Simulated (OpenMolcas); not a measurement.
# Energy and gradient calculation, with input and output: P2H4 (part 1 of 2)

System: P2H4, SMILES PP.
Method: B3PW91/ANO-L-VTZP, RKS (OpenMolcas 26.06).

The geometry comes from this level: PBE0-D4/def2-TZVP.

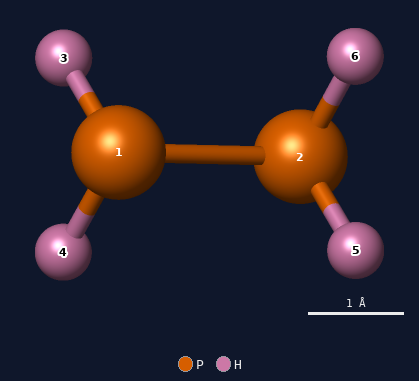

The structure as given in the input (ball-and-stick view, seen on its broad side; atoms are numbered from 1 in the order of the input).

**Input file**
```
&GATEWAY
  Coord
  6
  bohr
  P      0.68993901    -1.98194476    -0.15552446
  P     -0.69012798     1.98251168     0.14758761
  H     -0.93919388    -2.87540727     1.78579119
  H     -1.08111232    -2.63219952    -2.06906113
  H      0.95015430     2.88107645    -1.78182276
  H      1.07034088     2.62596342     2.07302956
  Basis=ANO-L-VTZP
  Group=NoSym

&SEWARD

&SCF
  KSDFT=HYB_GGA_XC_B3PW91
  Thresholds=0.0001 0.1 0.1 1
  PrOrbitals=1 1

&ALASKA
```

Launched with:
```bash
export MOLCAS_MEM=1860
pymolcas job.inp > job.log
```

**The program's output**
```
--- Start Module: gateway ---

                                              &GATEWAY

                       available to each process: 1.9 GB of memory, 1 thread

++    Symmetry information:
      ---------------------

                    Character Table for C1

                             E
                    a        1  x, y, xy, Rz, z, xz, Ry, yz, Rx, I
--

++    Basis set information:
      ----------------------

      Basis set label: P.ANO-L...5S4P2D1F.

      Electronic valence basis set:
      ------------------
      Associated Effective Charge  15.000000 au
      Associated Actual Charge     15.000000 au
      Nuclear Model: Point charge

      Shell  nPrim  nBasis  Cartesian Spherical Contaminant
         s      17       5        X
         p      12       4        X
         d       5       2                 X
         f       4       1                 X

      Basis set label: H.ANO-L...3S2P1D.

      Electronic valence basis set:
      ------------------
      Associated Effective Charge   1.000000 au
      Associated Actual Charge      1.000000 au
      Nuclear Model: Point charge

      Shell  nPrim  nBasis  Cartesian Spherical Contaminant
         s       8       3        X
         p       4       2        X
         d       3       1                 X
--

++    Molecular structure info:
      -------------------------

                    ************************************************
                    **** Cartesian Coordinates / bohr, angstrom ****
                    ************************************************

     Center  Label                x              y              z                     x              y              z
        1      P1               0.689939      -1.981945      -0.155524              0.365100      -1.048800      -0.082300
        2      P2              -0.690128       1.982512       0.147588             -0.365200       1.049100       0.078100
        3      H3              -0.939194      -2.875407       1.785791             -0.497000      -1.521600       0.945000
        4      H4              -1.081112      -2.632200      -2.069061             -0.572100      -1.392900      -1.094900
        5      H5               0.950154       2.881076      -1.781823              0.502800       1.524600      -0.942900
        6      H6               1.070341       2.625963       2.073030              0.566400       1.389600       1.097000

                    ***************************************
                    *    InterNuclear Distances / bohr    *
                    ***************************************

               1 P1            2 P2            3 H3            4 H4            5 H5            6 H6
    1 P1       0.000000
    2 P2       4.208726        0.000000
    3 H3       2.687202        5.132750        0.000000
    4 H4       2.687206        5.134390        3.865123        0.000000
    5 H5       5.134348        2.687112        7.030975        5.882581        0.000000
    6 H6       5.132638        2.687119        5.863942        7.030928        3.865154        0.000000

                    *******************************************
                    *    InterNuclear Distances / angstrom    *
                    *******************************************

               1 P1            2 P2            3 H3            4 H4            5 H5            6 H6
    1 P1       0.000000
    2 P2       2.227162        0.000000
    3 H3       1.422006        2.716134        0.000000
    4 H4       1.422008        2.717002        2.045335        0.000000
    5 H5       2.716980        1.421958        3.720632        3.112928        0.000000
    6 H6       2.716075        1.421962        3.103064        3.720607        2.045351        0.000000

                    **************************************
                    *    Valence Bond Angles / degree    *
                    **************************************
                          Atom centers                 Phi
                      3 H3       1 P1       4 H4        91.97
                      5 H5       2 P2       6 H6        91.98
--

            Nuclear Potential Energy             88.61905393 au

--- Stop Module: gateway /rc=_RC_ALL_IS_WELL_ ---

--- Start Module: seward ---

                                              &SEWARD

                       available to each process: 1.9 GB of memory, 1 thread

               SEWARD will generate:
                  Multipole Moment integrals up to order  2
                  Kinetic Energy integrals
                  Nuclear Attraction integrals (point charge)
                  One-Electron Hamiltonian integrals
                  Velocity integrals
                  Orbital angular momentum around ( -0.0001   0.0003  -0.0036 )
                  Velocity quadrupole around ( -0.0001   0.0003  -0.0036 )
                  Two-Electron Repulsion integrals

                   Integrals are discarded if absolute value <: 1.00E-14
                   Integral cutoff threshold is set to       <: 1.00E-16

            Nuclear Potential Energy             88.61905393 au

      Basis set specifications :
      Symmetry species         a
      Basis functions          124

--- Stop Module: seward /rc=_RC_ALL_IS_WELL_ ---
--- Module seward spent 17 seconds ---

--- Start Module: scf ---

                                                &SCF

                       available to each process: 1.9 GB of memory, 1 thread

 ###############################################################################
 ###     Minimized-density-differences option turned off!                    ###
 ###############################################################################
++    Input section:
      --------------

      Header of the integral files:

      Cartesian coordinates in angstrom:
      -----------------------------------------------------
      No.  Label        X            Y            Z
      -----------------------------------------------------
       1   P1         0.36510000  -1.04880000  -0.08230000
       2   P2        -0.36520000   1.04910000   0.07810000
       3   H3        -0.49700000  -1.52160000   0.94500000
       4   H4        -0.57210000  -1.39290000  -1.09490000
       5   H5         0.50280000   1.52460000  -0.94290000
       6   H6         0.56640000   1.38960000   1.09700000
      -----------------------------------------------------
      Nuclear repulsion energy =   88.61905393
--

++    Orbital specifications:
      -----------------------

      Symmetry species               1
                                     a
      Frozen orbitals                0
      Occupied orbitals             17
      Secondary orbitals           107
      Deleted orbitals               0
      Total number of orbitals     124
      Number of basis functions    124
--

      Molecular charge                           0.000

      Numerical integration parameters
      --------------------------------
      Radial quadrature type:                         MHL
      Size of radial grid:                            75
      Lebedev angular grid:                           29
      Angular grid pruned with the crowding factor:  3.00E+00
                                 and fading factor:  6.00E+00
      Screening threshold for integral computation:   1.00E-11
      Radial quadrature accuracy:                     1.00E-25
      Maximum batch size:                             128
      AO values are stored on disk
      The same grid will be used for all iterations.

      DFT functional specifications
      -----------------------------
      Using Libxc version: 6.2.2
      Please cite the following reference:
      S. Lehtola, C. Steigemann, M. J.T. Oliveira, and M. A.L. Marques.,  SoftwareX 7, 1–5 (2018) doi:10.1016/j.softx.2017.11.002

      * The original (ACM, B3PW91) hybrid of Becke

++    Optimization specifications:
      ----------------------------

      SCF Algorithm: Conventional
      D(i)-D(i-1) density differences are used
      Number of density matrices in core                 5
      Maximum number of NDDO SCF iterations            400
      Maximum number of HF SCF iterations              400
      Threshold for SCF energy change             1.00E-04
      Threshold for density matrix                1.00E-01
      Threshold for Fock matrix                   1.00E-01
      Threshold for linear dependence             1.00E-09
      Threshold at which DIIS is turned on        1.50E-01
      Maximum depth in the DIIS procedure                5
      Maximum depth in the BFGS Hessian update          30
      Threshold at which QNR/C2DIIS is turned on  7.50E-02
      Threshold for Norm(delta) (QNR/C2DIIS)      1.00E+00
      All orbitals punched on: SCFORB
--

      Input vectors read from INPORB
      Orbital file label: *Guess orbitals

++ Convergence information
                                   [...]      iterations: Energy and convergence statistics

Iter     Tot. [...]      One-elec.       Two-elec.     Energy      Max Dij or  Max Fij      DNorm      TNorm      AccCon     Time
         Energy          Energy          Energy        Change      Delta Norm                                                in Sec.
   1  -684.788210730 -1155.015703510   381.608438854   0.00E+00    3.75E-01*   1.28E-01*    8.18E+00   1.60E+02   None         1.
   2  -684.942857982 -1167.258419364   393.696507457  -1.55E-01*   1.39E-01*   6.20E-02     2.54E+00   1.62E+02   EDIIS        1.
   3  -685.037437819 -1158.412840087   384.756348344  -9.46E-02*   3.59E-02    2.21E-02     9.63E-01   1.61E+02   c2DIIS       1.
   4  -685.074694236 -1161.658084356   387.964336195  -3.73E-02*   4.22E-02    7.39E-03     2.71E-01   1.61E+02   QNRc2DIIS    1.
   5  -685.074868296 -1161.182118818   387.488196597  -1.74E-04*   2.03E-02    6.76E-03     1.66E-01   1.61E+02   QNRc2DIIS    1.
   6  -685.075650114 -1161.510972106   387.816268066  -7.82E-04*   2.11E-03    5.81E-04     7.62E-02   1.61E+02   QNRc2DIIS    1.
   7  -685.075659519 -1161.466725333   387.772011889  -9.41E-06    9.89E-05    1.79E-05     7.65E-03   1.61E+02   QNRc2DIIS    1.

       Convergence after   7 Iterations
--

 *****************************************************************************************************************************
 *                                             SCF/KS-DFT Program, Final results                                             *
 *                                                       Final Results                                                       *
 *****************************************************************************************************************************
```

Timing: the OpenMolcas run behind this (6 atoms in its input) took 94 s (wall time) on one thread of Arm Neoverse V1. The host was shared, so the time is rough.
